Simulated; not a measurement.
# Formation energy and levels of the substitutional impurity Be_Al in Al2O3 (R-3c)

Wanted: the transition levels of a substitutional impurity in Al2O3 (R-3c), from a cell of 80 host atoms with 1 Al taken out and 1 Be put in.

Main program and level: unnamed code; place-levels on PBEsol runs: charge-transition levels and formation energies with image-charge correction and potential alignment at the atomic sites; PAW set soft_1.

**What experiment says.**

“Multi-petahertz electron interference in Cr:Al2O3 solid-state material” (2018, pmc:5906618) quotes from earlier work for Al2O3, alpha (corundum) (high-purity reference sample): band gap (optical band gap of host from absorption) 8.7 eV [literature value quoted for a high-purity sample; optical absorption edge, temperature …].

**1. Starting point**

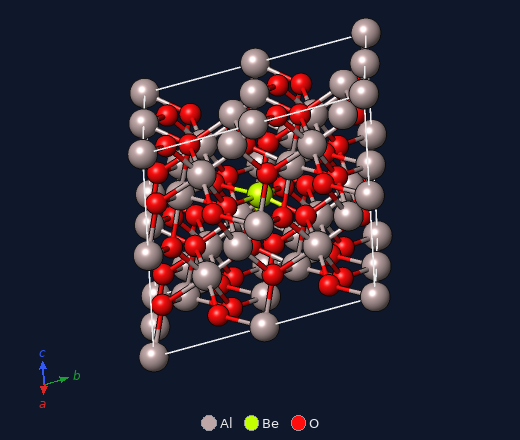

The cell as given, slightly off an axis (aluminium light grey, beryllium green, oxygen red). Bonds to atoms that aren't drawn are left out. Some periodic images of atoms are drawn too.

The cell holds 80 atoms: 31 Al, 1 Be and 48 O. Cell: a = 10.278 Å, b = 10.278 Å, c = 10.278 Å, α = 55.3°, β = 55.3°, γ = 55.3°. It derives from Al2O3 (space group R-3c). Nearest the centre at fractional (0.426, 0.426, 0.426): Be2 at 0.00 Å, O49 at 1.86 Å, O20 at 1.86 Å, O26 at 1.86 Å, O47 at 1.97 Å, O25 at 1.97 Å, O18 at 1.97 Å, Al1 at 2.66 Å.

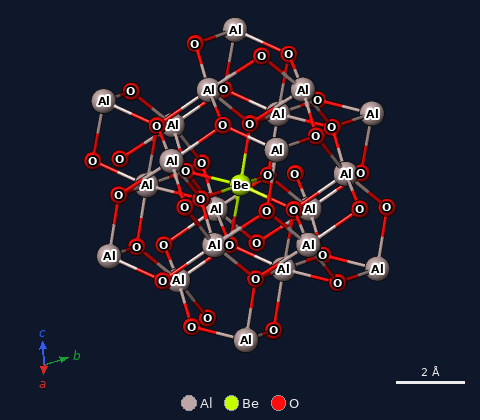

The atoms within 5 Å of the centre.

The host's dielectric constants go in as inputs: (3.29, 3.29, 3.26) for the electrons alone, (9.66, 9.66, 11.75) with the ions, from a response run on this crystal (DFPT, PBEsol) at that run's own cell.

The cell's shortest repeat is 9.5 Å.

**2. Charge states**

A transition level is the Fermi level at which two charge states cost the same, so each charge needs its own total energy, at its own relaxed structure.

Each atom starts 0.05 Å or so off its site in a random direction: a symmetric start keeps its symmetry, and would miss off-centre moves and Jahn–Teller distortions. Forces are taken at one point at (¼, ¼, ¼). The cell holds 1 electron more than the neutral one, with a uniform background that keeps it neutral on the whole.

The sampling was tested on the host first: at the k-points planned (1x1x1 shifted 0.25 0.25 0.25) its energy lies 0.004 eV an atom from the dense-mesh value, under the bound of 0.02 eV set for this test; that bounds the host's error, not the defect's.

One state's input; the others differ in charge, spin, start and seed, and in occupations where the table says so.

Input file qm1.relax/input.yaml:

```yaml
crystal:
  lattice:
    - [4.77330533, 2.75586912, 8.67524507]
    - [-4.77330533, 2.75586912, 8.67524507]
    - [0.0, -5.51173823, 8.67524507]
  atoms:
    - { symbol: Al, position: [0.3239766, 0.3239766, 0.3239766] }
    - { symbol: Be, position: [0.4260234, 0.4260234, 0.4260234] }
[... 8 atom lines left out ...]
    - { symbol: Al, position: [0.3239766, 0.3239766, 0.8239766] }
[... 4 atom lines left out ...]
    - { symbol: O, position: [0.47208415, 0.125, 0.77791585] }
[... 1 atom line left out ...]
    - { symbol: O, position: [0.375, 0.22208415, 0.52791585] }
[... 1 atom line left out ...]
    - { symbol: O, position: [0.27791585, 0.47208415, 0.625] }
    - { symbol: Al, position: [0.3239766, 0.8239766, 0.3239766] }
[... 3 atom lines left out ...]
    - { symbol: O, position: [0.22208415, 0.52791585, 0.375] }
    - { symbol: O, position: [0.47208415, 0.625, 0.27791585] }
[... 2 atom lines left out ...]
    - { symbol: O, position: [0.125, 0.77791585, 0.47208415] }
[... 3 atom lines left out ...]
    - { symbol: Al, position: [0.0739766, 0.5739766, 0.5739766] }
[... 4 atom lines left out ...]
    - { symbol: O, position: [0.375, 0.72208415, 0.52791585] }
[... 2 atom lines left out ...]
    - { symbol: Al, position: [0.8239766, 0.3239766, 0.3239766] }
[... 5 atom lines left out ...]
    - { symbol: O, position: [0.52791585, 0.375, 0.22208415] }
[... 1 atom line left out ...]
    - { symbol: O, position: [0.625, 0.27791585, 0.47208415] }
    - { symbol: O, position: [0.77791585, 0.47208415, 0.125] }
[... 2 atom lines left out ...]
    - { symbol: Al, position: [0.5739766, 0.0739766, 0.5739766] }
[... 3 atom lines left out ...]
    - { symbol: O, position: [0.52791585, 0.375, 0.72208415] }
[... 5 atom lines left out ...]
    - { symbol: Al, position: [0.5739766, 0.5739766, 0.0739766] }
[... 1 atom line left out ...]
    - { symbol: O, position: [0.72208415, 0.52791585, 0.375] }
[... 14 atom lines left out ...]
    - { symbol: O, position: [0.77791585, 0.97208415, 0.625] }
  host:
    repeats: [2, 2, 2]
    atoms:
      - { symbol: Al, position: [0.6479532, 0.6479532, 0.6479532] }
      - { symbol: Al, position: [0.8520468, 0.8520468, 0.8520468] }
      # ... 8 more atoms of the perfect host
total_charge: -1
basis:
  ecutwfc: 420
  xc_grid: 2
hamiltonian:
  xc: pbesol
  pseudopotentials: { kind: paw, paw: { folder: soft_1 }, xc_functional: pbe }
kpoints:
  mp_grid: { grid: [1, 1, 1], shift: [0.25, 0.25, 0.25] }
scf:
  occupations: { method: fixed }
  max_iter: 100
output:
  forces: true
  charged_corrections:
    epsilon: [3.29, 3.29, 3.26]
    static_epsilon: [9.66, 9.66, 11.75]
    defect_position: [0.426023, 0.426023, 0.426023]
relax:
  f_tol: 0.02
  max_steps: 80
  random_displacement: { amplitude: 0.05, seed: 6598 }
checkpoint:
  write: "../qm1.relax.run"
  compress: false
  write_wavefunctions: true
  write_every: 100000
```

Launch:

```sh
dft run input.yaml --threads 4 --pin off --max-ram 7536MiB --backend cpu --events-out ev --progress --plain --runs-dir out
```

Defect states can disperse in a cell of this size, so the energy is taken again at a 2×2×2 shifted mesh, on the relaxed structure.

The run of this state that the levels use, under PBEsol:

Input file qm1.point/input.yaml:

```yaml
crystal:
  checkpoint: "../qm1.relax.run"
  host: checkpoint
total_charge: -1
basis:
  ecutwfc: 420
  xc_grid: 2
hamiltonian:
  xc: pbesol
  pseudopotentials: { kind: paw, paw: { folder: soft_1 }, xc_functional: pbe }
kpoints:
  mp_grid: { grid: [2, 2, 2], shift: [0.5, 0.5, 0.5] }
scf:
  occupations: { method: fermi_dirac, width: 0.01 }
  max_iter: 100
output:
  forces: true
  eigenvalues: true
  charged_corrections:
    epsilon: [3.29, 3.29, 3.26]
    static_epsilon: [9.66, 9.66, 11.75]
    defect_position: [0.426023, 0.426023, 0.426023]
  eigenstates: { localisation: true }
  populations: true
  band_densities: [{ bands: [v1, v1] }, { bands: [c1, c1] }]
  write_density: true
  write_potential: true
  volumetric_format: npy
checkpoint:
  read: "../qm1.relax.run"
  write: "../qm1.point.run"
  compress: false
  write_wavefunctions: false
  write_every: 100000
```

Relaxations under PBEsol at one point at (¼, ¼, ¼); times on 4 threads of Arm Neoverse V1, shared host:

| charge | moment (μB) | occupations | outcome | steps | largest displacement against the far atoms (Å) | time |
| --- | --- | --- | --- | --- | --- | --- |
| −1 | 0 | fixed | converged | 7 | 0.52 | 69 s |
| 0 | 1 | fixed | converged | 8 | 0.67 | 4.1 min |
| +1 | 0 | fixed | not converged | - | - | 50 s |
| +1 | 0 | fermi-dirac | converged | 8 | 0.69 | 92 s |
| +1 | 2 | fixed | converged | 8 | 0.75 | 3.1 min |

Single points under PBEsol at a 2×2×2 shifted mesh; times on 4 threads of Arm Neoverse V1, shared host:

| charge | moment (μB) | occupations | outcome | time |
| --- | --- | --- | --- | --- |
| −1 | 0 | fermi-dirac | converged | 81 s |
| 0 | 1 | fermi-dirac | converged | 3.8 min |
| +1 | 0 | fermi-dirac | converged | 83 s |
| +1 | 2 | fermi-dirac | converged | 3 min |

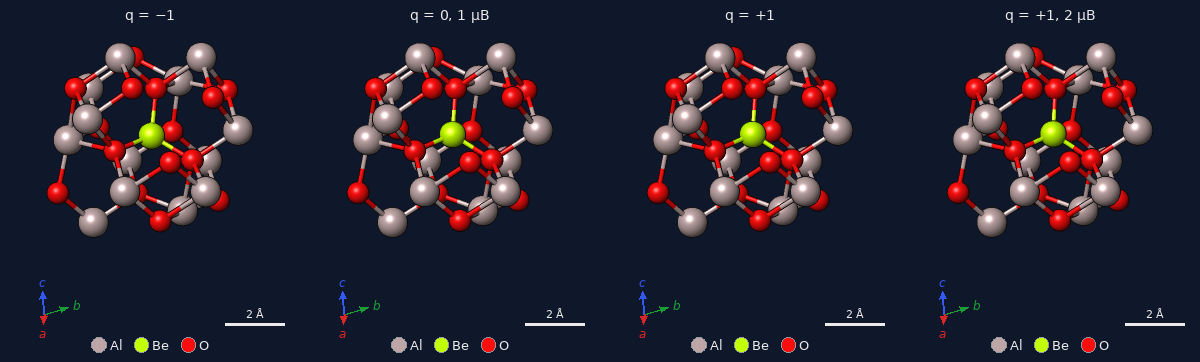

The structures near the centre after relaxation with PBEsol, by charge.

Distances (Å) from Be2 to the nearest atoms after relaxation with PBEsol:

| charge | moment (μB) | 1. | 2. | 3. | 4. | 5. | 6. |
| --- | --- | --- | --- | --- | --- | --- | --- |
| −1 | 0 | O 1.64 | O 1.64 | O 1.64 | O 2.45 | O 2.45 | O 2.45 |
| 0 | 1 | O 1.61 | O 1.61 | O 1.61 | O 2.60 | O 2.60 | O 2.60 |
| +1 | 0 | O 1.60 | O 1.60 | O 1.60 | O 2.62 | O 2.62 | O 2.62 |
| +1 | 2 | O 1.60 | O 1.60 | O 1.60 | O 2.70 | O 2.70 | O 2.70 |

**3. Placing the levels, PBEsol**

A charged cell interacts with its images and the background, and its potential has another zero than the host's. place-levels removes the first by a point-charge model, screened by the static dielectric constant since the ions have relaxed around the charge, and the second by comparing potentials at atoms far from the defect.

The host is a run of the defect-free crystal in the same cutoffs, grids and k-points, so that basis and sampling errors cancel in part in the differences. The host is run in a cell of 10 atoms on a matching mesh. Its band edges are searched through the zone by a band path, so the gap is smaller than, or equal to, that on the mesh. Chemical potentials are energies per atom of Al (fcc) and Be (hcp), run with the same functional and cutoff.

Input file levels.point.yaml:

```yaml
host:
  run: host.point.run
states: [qm1.point.run, q0_M1.point.run, qp1.point.run, qp1_M2.point.run]
geometry_from:
  qm1.point.run: qm1.relax.run
  q0_M1.point.run: q0_M1.relax.run
  qp1.point.run: qp1.relax_smeared.run
  qp1_M2.point.run: qp1_M2.relax.run
  host.point.run: host.relax.run
chemical_potentials:
  Al:
    energy: -524.554572
    dataset: <sha256 of the dataset>
  Be:
    energy: -90.352564
    dataset: "<sha256 of the dataset>"
epsilon: [3.29, 3.29, 3.26]
static_epsilon: [9.66, 9.66, 11.75]
vertical:
  - { from: qm1.point.run, to: qm1.point_neutral.run }
  - { from: qp1.point.run, to: qp1.point_neutral.run }
  - { from: qp1_M2.point.run, to: qp1_M2.point_neutral.run }
```

Launch:

```sh
dft place-levels levels.point.yaml -- --threads 4 --pin off --max-ram 7536MiB
```

Numbers of over 12 decimals in the logs are rounded to 6 here.

The program printed:

```text
[... repeated set-up lines and file paths are left out, and long positions are rounded to six places ...]
(+1/0) 0.000 eV above the valence edge (-0.003 eV without the band-filling correction), 6.038 eV under the conduction edge
(0/-1) 0.491 eV above the valence edge, 5.547 eV under the conduction edge
formation energy of charge +1: +4.176 eV with the Fermi level at the valence edge
formation energy of charge 0: +4.176 eV with the Fermi level at the valence edge
formation energy of charge -1: +4.667 eV with the Fermi level at the valence edge
vertical -1 to 0: no energy, since no alignment is typed
  the change from vertical[0].from (qm1.point.run) to vertical[0].to (qm1.point_neutral.run): by its potential at epsilon [3.29, 3.29, 3.26] it stands at 0.381 0.381 0.380, with an rms radius of about 3.6 Å (2.1 2.1 2.1 Å across the planes of the cell's [...]
vertical +1 to 0: no energy, since no alignment is typed
  the change from vertical[1].from (qp1.point.run) to vertical[1].to (qp1.point_neutral.run): by its spins about the atoms it stands at 0.373 0.374 0.373, with an rms radius of about 3.2 Å (1.9 1.8 1.8 Å across the planes of the cell's vectors); [...]
vertical +1 to 0: no energy, since no alignment is typed
  the change from vertical[2].from (qp1_M2.point.run) to vertical[2].to (qp1_M2.point_neutral.run): by its potential at epsilon [3.29, 3.29, 3.26] it stands at 0.383 0.382 0.383, with an rms radius of about 3.5 Å (2.0 2.0 2.0 Å across the planes of the cell's [...]
  edges by pbesol, gap 6.038 eV; the host is sampled to repeats of 19.09 Å
  the defect's cells are sampled to repeats of 19.09 Å, like sampling
  charge +1: -43400.2880 eV with its correction of +0.027 eV, at epsilon [9.66, 9.66, 11.75], aligned at sites: -0.2017 eV, mean over 29 atomic sites at or beyond 4.77 Å from the defect at [0.4260, 0.4260, 0.4260], with +0.000000 for the charge's moments and [...]
  charge 0: +0.000 eV for its dipole among its images, +0.000 omitted
  states[1] (q0_M1.point.run): levels filled in part (TS 0.009 eV): its energy is of no whole electron's
  charge -1: -43384.7891 eV with its correction of +0.353 eV, at epsilon [9.66, 9.66, 11.75], aligned at sites: -0.1244 eV, mean over 29 atomic sites at or beyond 4.77 Å from the defect at [0.4260, 0.4260, 0.4260], with +0.000000 for the charge's moments and [...]
  charge +1: states[2] (qp1.point.run) stands 0.152 eV higher, with a moment of 0.00 μB against 2.00
  states[2] (qp1.point.run): levels filled in part (TS 0.023 eV): its energy is of no whole electron's
  of states[3] (qp1_M2.point.run): it parts from the run at its places by a charge that spreads by about 2 Å along one vector (1.4 Å or more is wide), by its potential at epsilon [3.29, 3.29, 3.26], taken for that of held ions (one typed too small widens it), [...]
  of states[1] (q0_M1.point.run): its displacements don't fall off away from the defect: farther atoms stand 0.013 Å off the host's places. [...]
  of states[0] (qm1.point.run): it parts from the run at its places by a charge that spreads by about 2.1 Å along one vector (1.4 Å or more is wide), by its potential at epsilon [3.29, 3.29, 3.26], taken for that of held ions (one typed too small widens it), [...]
  of states[2] (qp1.point.run): it parts from the run at its places by a charge that spreads by about 1.9 Å along one vector (1.4 Å or more is wide), by the spins about the atoms, where the cell does not tell a trapped carrier from a band state. [...]
  of vertical[0].from (qm1.point.run): its displacements don't fall off away from the defect: farther atoms stand 0.01 Å off the host's places. [...]
  vertical[0].to (qm1.point_neutral.run): levels filled in part (TS 0.012 eV): its energy is of no whole electron's
  of vertical[0].to (qm1.point_neutral.run): its displacements don't fall off away from the defect: farther atoms stand 0.01 Å off the host's places. [...]
  vertical[1].from (qp1.point.run): levels filled in part (TS 0.023 eV): its energy is of no whole electron's
  of vertical[1].from (qp1.point.run): its displacements don't fall off away from the defect: farther atoms stand 0.015 Å off the host's places. [...]
  vertical[1].to (qp1.point_neutral.run): levels filled in part (TS 0.008 eV): its energy is of no whole electron's
  of vertical[1].to (qp1.point_neutral.run): its displacements don't fall off away from the defect: farther atoms stand 0.015 Å off the host's places. [...]
  of vertical[2].from (qp1_M2.point.run): its displacements don't fall off away from the defect: farther atoms stand 0.018 Å off the host's places. [...]
  vertical[2].to (qp1_M2.point_neutral.run): levels filled in part (TS 0.008 eV): its energy is of no whole electron's
  of vertical[2].to (qp1_M2.point_neutral.run): its displacements don't fall off away from the defect: farther atoms stand 0.018 Å off the host's places. [...]
```

Run time: 0.54 s. Hardware: 4 threads of Arm Neoverse V1, shared host.

Levels between the charges placed, in eV above the valence top:

|  | gap (eV) | (+1/0) | (0/−1) |
| --- | --- | --- | --- |
| PBEsol | 6.04 | 0.00 | 0.49 |

Corrections by state:

| charge | moment (μB) | image terms and alignment (eV) | band filling (eV) | ε used | over the lowest of its charge, as the program ranks them, band filling apart (eV) |
| --- | --- | --- | --- | --- | --- |
| +1 | 2.0 | 0.027 | -0.003 | principal values (9.66, 9.66, 11.75) | 0.000 |
| 0 | 1.0 | 0.000 | - | - | 0.000 |
| −1 | 0.0 | 0.353 | - | principal values (9.66, 9.66, 11.75) | 0.000 |
| +1 | 0.0 | 0.001 | - | principal values (9.66, 9.66, 11.75) | 0.152 |

The charged structures listed were also run neutral, and place-levels reads from each pair, by the potential or the spins, how wide the charge is by which they differ; that can be the carrier of either run.

| charge | rms radius (Å) | spread where it is widest against the cell (Å) | wide from (Å) | reading |
| --- | --- | --- | --- | --- |
| +1 | 3.5 | 2.04 | 1.36 | wide |
| −1 | 3.6 | 2.07 | 1.36 | wide |

The neutral runs of these pairs need not share the spin of the lowest neutral state, and very wide values only mean spread over the cell.

From the program's caveats on the states, each cut to its opening words:

- charge +1 (2 μB): it parts from the run at its places by a charge that spreads by about 2 Å along one vector (1.4 Å or more is wide), by its potential at epsilon [3.29, 3.29, [...]
- charge +1 (2 μB): a band-filling correction moves a carrier to the host's band edge, which changes its energy by -0.003 eV
- charge +1 (2 μB): its displacements don't fall off away from the defect: farther atoms stand 0.018 Å off the host's places
- charge 0 (1 μB): its displacements don't fall off away from the defect: farther atoms stand 0.013 Å off the host's places
- charge −1: it parts from the run at its places by a charge that spreads by about 2.1 Å along one vector (1.4 Å or more is wide), by its potential at epsilon [3.29, 3.29, [...]
- charge −1: its displacements don't fall off away from the defect: farther atoms stand 0.01 Å off the host's places
- charge +1: it parts from the run at its places by a charge that spreads by about 1.9 Å along one vector (1.4 Å or more is wide), by the spins about the atoms, where the [...]
- charge +1: its displacements don't fall off away from the defect: farther atoms stand 0.015 Å off the host's places

The host's formation energy from the elements is -3.093 eV per atom; it sets how far the chemical potentials can move.

Limit set by the element alone; other compounds of these elements are not counted. Chemical potentials from the elements' reference states: Al 0.00 eV, O -5.15 eV, Be 0.00 eV. Formation energy by charge state (Al-rich; gap 6.04 eV):

| charge | at valence top (eV) | at conduction bottom (eV) | correction included (eV) |
| --- | --- | --- | --- |
| +1 | 4.18 | 10.21 | 0.02 |
| 0 | 4.18 | 4.18 | 0.00 |
| −1 | 4.67 | -1.37 | 0.35 |

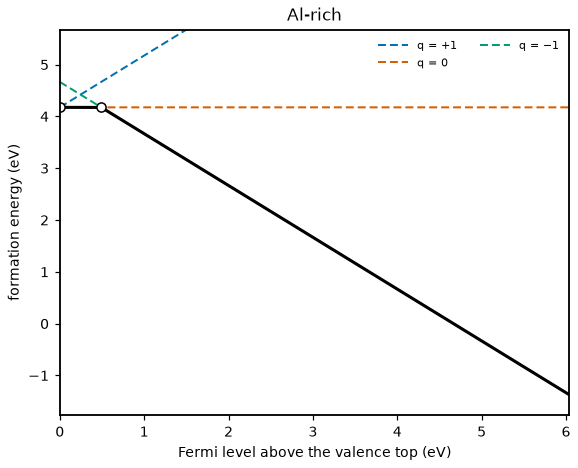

Formation energy against Fermi level; the thick line follows the lowest charge state and circles mark the transition levels.

Limit set by the element alone; other compounds of these elements are not counted. Chemical potentials from the elements' reference states: O 0.00 eV, Al -7.73 eV, Be 0.00 eV. Formation energy by charge state (O-rich; gap 6.04 eV):

| charge | at valence top (eV) | at conduction bottom (eV) | correction included (eV) |
| --- | --- | --- | --- |
| +1 | -3.56 | 2.48 | 0.02 |
| 0 | -3.56 | -3.56 | 0.00 |
| −1 | -3.07 | -9.10 | 0.35 |

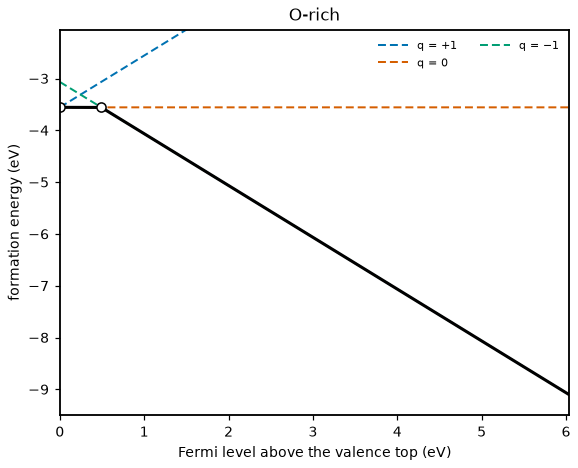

Formation energy against Fermi level; the thick line follows the lowest charge state and circles mark the transition levels.

The charge transition levels (eV, zero at the valence-band top of the host):

|  | conduction bottom | valence top |
| --- | --- | --- |
| Be_Al | 6.04 | 0.00 |

|  | level | energy (eV) |
| --- | --- | --- |
| Be_Al | (+1/0) | 0.00 |
| Be_Al | (0/−1) | 0.49 |

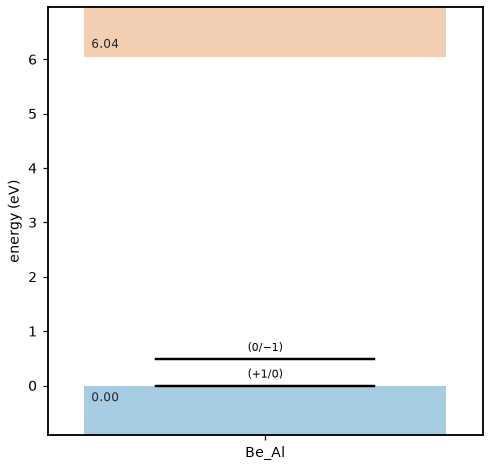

Charge transition levels. Shaded: valence and conduction bands.

**4. Results**

```json
{"gap of the host": "6.04 eV (PBEsol)", "level (plus 1/0)": "0.00 eV above the valence top (0.00 eV above the valence top without the band-filling term)", "level (0/minus 1)": "0.49 eV above the valence top", "lowest of the charges placed, just above the valence top (0.02 eV)": "0", "lowest of the charges placed, just below the conduction bottom (0.02 eV)": "−1", "lowest formation energy at mid-gap of the charges run, Al-rich": "1.65 eV", "lowest formation energy at mid-gap of the charges run, O-rich": "-6.08 eV"}
```

Of the charges placed (−1, 0 and +1), the lowest changes at 0.49 eV (0/−1) above the valence top, in a gap of 6.04 eV. Charges below −1 were not placed, so these runs say nothing of levels that involve them. States placed: +1 at 2 μB and 0 μB; 0 at 1 μB; −1 at 0 μB. Other spin states or structures, where not listed, weren't placed. Be is taken at its element; compounds, which aren't counted here, bound the chemical potentials and would shift these formation energies. The lowest formation energy (O-rich) is negative across the gap, so the defect would form by itself: these chemical potentials lie beyond what competing compounds allow, or the host is unstable against it. Limits: PBEsol makes the gap too small and tends to spread out bound carriers; where a gas molecule sets a chemical potential or the host's formation energy, its binding is uncorrected; force components of up to 0.10 eV/Å remain in a run at the final settings.

Comparison with the measured values:

| quantity | measured | PBEsol |
| --- | --- | --- |
| band gap (least gap of the host; the measured gap is an optical one, which needn't be the least gap) (eV) | 8.7 | 6.04 (-2.66 eV) |

Measured values from pmc:5906618 (2018).

**Verdict.** The band gap is off by -2.66 eV: a clear miss. Local and semilocal functionals usually give gaps below the measured ones. An optical gap can lie under the band gap by the exciton's binding. Zero-point and thermal motion shift the measured gap.

[Logs are printed without paths, hosts, clocks, repeated set-up lines and the standing remarks that a program may print on its own settings, such as how far it seeks lower states.]

[Hosts, paths, dates, database ids (printed as entryN), source tags and the programs' standing remarks are cut or masked in the printed files.]

[Where a table of states has a column of steps, it counts the stored structures, which are thinned; the runs took as many ionic steps or more.]

[A defect's name tells the site on which it was built; relaxed atoms can leave that site.]

[For some hosts the program warned that the k-mesh of the response run may be too coarse for force constants and the static dielectric constant; such warnings are not shown here.]
